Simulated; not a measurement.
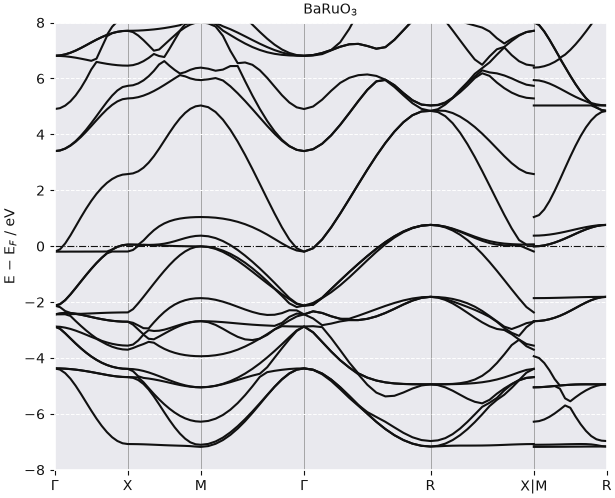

Band structure. Energies are counted from the Fermi level.

Question: What lattice type does the k path imply?

Answer: A simple cubic lattice: the path Γ–X–M–Γ–R–X|M–R runs through the special points of its Brillouin zone.

Calculation on cubic perovskite-type BaRuO3, space group Pm-3m (No. 221), 5 atoms in the cell; cubic a = 4.064 Å.

Level of theory: PBEsol, built-in PAW, no spin polarisation, no spin-orbit coupling, 7×7×7 k mesh, 420 eV cutoff, Fermi-Dirac smearing of 0.05 eV.

Question: Is there a gap at the Fermi level?

Answer: A metal: bands cross the Fermi level along this path.

Question: Which levels at Γ lie nearest to the Fermi level?

Answer: At Γ the nearest levels lie 0.20 eV below and 3.40 eV above the Fermi level.

The PAW data sets were made with another functional. The cell is at −11 GPa in this functional. The cell is a database's computed one. Bands are joined in order of energy, so crossings between the computed points show as kinks or gaps.

Timing: the PBEsol band structure behind this (5 atoms in its input) needed 6.5 s of wall time on 2 threads of Arm Neoverse V2, with a peak memory of 0.39 GiB. The host was shared with other jobs. The program was a development build.
